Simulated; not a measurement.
# SrO (Fm-3m): cell relaxations under several functionals in Python

A script is to give cell relaxations under several functionals; the system is SrO (Fm-3m).

The COD entry's cell or inner coordinates are ideal or old and differ from later refinements, so a difference from it is no clean test against experiment.

All numbers are computed with the Python package of the program. The levels of theory stand in the script.

### 1 The structure

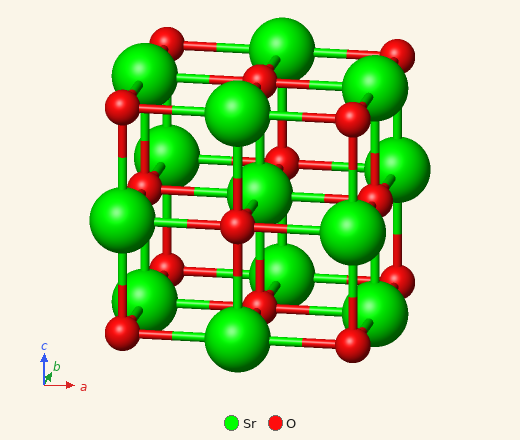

The structure that the script starts from, seen slightly off an axis (strontium green, oxygen red). The cell is the conventional one. Atoms on cell faces are repeated.

The script holds or builds the structure itself.

### 2 The code

The input, lattice_sro.py:

```python
"""How the lattice of SrO depends on the functional."""

import dft as az
import numpy as np

ECUT = 550
OCCUPATIONS = "fixed"
FMAX = 0.01

def edges_and_angles(cell):
    cell = np.asarray(cell)
    a, b, c = np.linalg.norm(cell, axis=1)
    cosines = cell[1] @ cell[2] / (b * c), cell[0] @ cell[2] / (a * c), cell[0] @ cell[1] / (a * b)
    return (a, b, c, *np.degrees(np.arccos(cosines)))


def main() -> None:
    cell = (
        az.Lattice.fcc(5.1326)
        .space_group(225)
        .atom("Sr", (0.5, 0.0, 0.0))
        .atom("O", (0.0, 0.0, 0.0))
        .primitive()
    )

    base = (
        cell.calculation()
        .basis(ECUT)  # plane waves up to this kinetic energy
        .kpoints(6)  # the mesh must be finer for metals
        .occupations(OCCUPATIONS)  # whole-number filling, right only where there is a gap
        .relax(cell=True, force_tolerance=FMAX, max_steps=40)
    )

    levels = [("revpbe", "d3bj"), ("pbe", "d4"), ("pbe", "d3bj")]
    print("level            a       b       c    alpha   beta  gamma  V/atom  steps")
    for name, dispersion in levels:
        seen = []
        run = base.functional(name, dispersion=dispersion).session().plan()
        res = run.execute(on_event=lambda e: seen.append(e) if e["event"] == "relax_step" else None)
        cell = res.lattice.cell_ang
        label = name if dispersion == "none" else f"{name}+{dispersion}"
        print("{:13s} {:7.4f} {:7.4f} {:7.4f} {:6.2f} {:6.2f} {:6.2f}".format(label, *edges_and_angles(cell)), f"{abs(np.linalg.det(cell)) / len(res.lattice.sites):7.3f} {len(seen):5d}")


if __name__ == "__main__":
    main()
```

### 3 What the engine is handed

The engine receives this input (first run):

```yaml
crystal:
  lattice:
    bravais: fcc
    a: 5.1326
  space_group: 225
  atoms:
    - { symbol: Sr, position: [0.5, 0.0, 0.0] }
    - { symbol: O, position: [0.0, 0.0, 0.0] }
  reduce_to_primitive: true
basis:
  ecutwfc: 550.0
kpoints:
  mp_grid:
    grid: [6, 6, 6]
hamiltonian:
  xc: revpbe
  dispersion: d3bj
scf:
  occupations:
    method: fixed
relax:
  f_tol: 0.01
  max_steps: 40
  cell: {}
```

### 4 Launch

Command:

```
python lattice_sro.py
```

The log of the run:

```text
level            a       b       c    alpha   beta  gamma  V/atom  steps
revpbe+d3bj    3.6455  3.6455  3.6455  60.00  60.00  60.00  17.129     4
pbe+d4         3.6501  3.6501  3.6501  60.00  60.00  60.00  17.193     4
pbe+d3bj       3.6412  3.6412  3.6412  60.00  60.00  60.00  17.068     4
```

It took 7.1 s on 1 thread of Arm Neoverse V2, shared host; peak memory 0.37 GiB.

### 5 What changed from run to run

The engine's inputs for the other runs:

Run 2, against run 1:

```diff
@@ -16,2 +16,2 @@
-  xc: revpbe
-  dispersion: d3bj
+  xc: pbe
+  dispersion: d4
```

Run 3, against run 1:

```diff
@@ -16 +16 @@
-  xc: revpbe
+  xc: pbe
```

### 6 Run by run

From the records of these 3 runs:

| run | functional | dispersion | energy (eV/atom) | final volume (Å³/atom) | pressure (GPa) | gap on the mesh (eV) | SCF cycles in all | CPU time (s) |
| --- | --- | --- | --- | --- | --- | --- | --- | --- |
| 1 | revpbe | d3bj | -2060.7534 | 17.13 | -0.02 | 3.41 | 22 | 1.9 |
| 2 | pbe | d4 | -2057.4842 | 17.19 | -0.04 | 3.32 | 22 | 2.5 |
| 3 | pbe | d3bj | -2057.5586 | 17.07 | -0.01 | 3.32 | 21 | 1.9 |

Totals hang on method, basis and potentials, so only like runs compare.

### 7 Path of the relaxation of run 1

Relaxation path:

| step | E - E(step 1) (eV/cell) | largest force component (eV/Å) | pressure (GPa) | volume (Å³) |
| --- | --- | --- | --- | --- |
| 1 | 0.0000 | 0.0000 | 1.18 | 33.80 |
| 2 | -0.0004 | 0.0000 | -0.95 | 34.63 |
| 3 | -0.0016 | 0.0000 | -0.02 | 34.26 |
| 4 | -0.0016 | 0.0000 | -0.02 | 34.26 |

Step 1 is the start. Step 4 repeats the geometry before it on a plane-wave basis chosen anew for that cell, so its energy need not be comparable with the rows above.

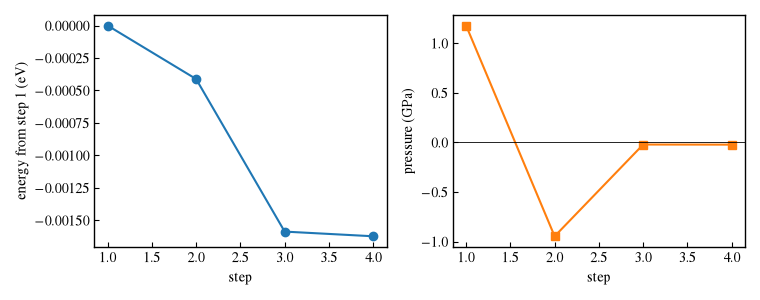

Energy and pressure along the relaxation.

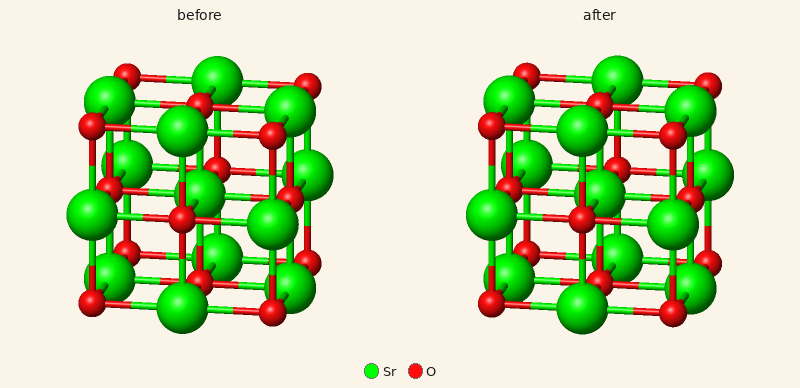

Before and after, at one scale. The change is too small to see at this scale.

Lengths and angles in the start's conventional setting:

|  | before | after | change |
| --- | --- | --- | --- |
| a (Å) | 5.133 | 5.156 | +0.4 % |
| b (Å) | 5.133 | 5.156 | +0.4 % |
| c (Å) | 5.133 | 5.156 | +0.4 % |
| volume (Å³/atom) | 16.90 | 17.13 | +1.3 % |
| shortest distance (Å) | 2.566 | 2.578 | +0.4 % |
| space group (0.01 Å) | Fm-3m | Fm-3m | same |

Forces and stress were held to the start's 48 operations: a distortion of lower symmetry was not tested.

### 8 The relaxation of run 3, step by step

Step by step:

| step | energy from step 1 (eV/cell) | largest force component (eV/Å) | pressure (GPa) | volume (Å³) |
| --- | --- | --- | --- | --- |
| 1 | 0.0000 | 0.0000 | 0.89 | 33.80 |
| 2 | -0.0002 | 0.0000 | -0.77 | 34.43 |
| 3 | -0.0009 | 0.0000 | -0.01 | 34.14 |
| 4 | -0.0009 | 0.0000 | -0.01 | 34.14 |

Step 1 is the start. Step 4 repeats the geometry before it on a plane-wave basis chosen anew for that cell, so its energy need not be comparable with the rows above.

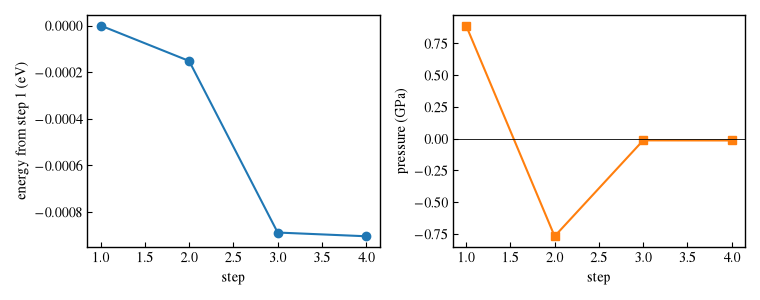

Energy and pressure along the relaxation.

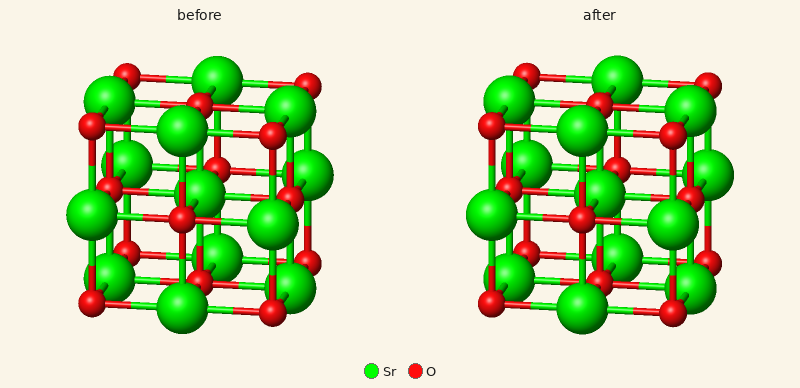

Before and after, at one scale. The change is too small to see at this scale.

Lengths and angles in the start's conventional setting:

|  | before | after | change |
| --- | --- | --- | --- |
| a (Å) | 5.133 | 5.149 | +0.3 % |
| b (Å) | 5.133 | 5.149 | +0.3 % |
| c (Å) | 5.133 | 5.149 | +0.3 % |
| volume (Å³/atom) | 16.90 | 17.07 | +1.0 % |
| shortest distance (Å) | 2.566 | 2.575 | +0.3 % |
| space group (0.01 Å) | Fm-3m | Fm-3m | same |

The run keeps the 48 symmetry operations of the start, so it could not have lowered the symmetry.

### 9 Outcome

| quantity | value |
| --- | --- |
| runs compared | 3 |
| relaxed volume | 17.07 (pbe d3bj) to 17.19 Å³/atom (pbe d4) |
| gap on the mesh | 3.32 (run 3) to 3.41 eV (run 1) |

In words: From smallest to largest: PBE+D3BJ (17.07 Å³ an atom, +1.0 % against the start), revPBE+D3BJ (17.13 Å³ an atom, +1.3 % against the start) and PBE+D4 (17.19 Å³ an atom, +1.7 % against the start). The spread is 0.7 % in volume. In run 1, over 2 moves the cell grew by 1.3 % in volume, and the space group stayed Fm-3m. In run 3, over 2 moves the cell grew by 1.0 % in volume, and the space group stayed Fm-3m. Caveats:
- Forces vanish by symmetry, so the ions can't move, and the end may be a saddle.
- Edges and angles that the script prints are those of the cell as typed, here a primitive one.
- Of the deposited cell: the entry's cell lengths or inner coordinates differ somewhat from later room-temperature determinations.
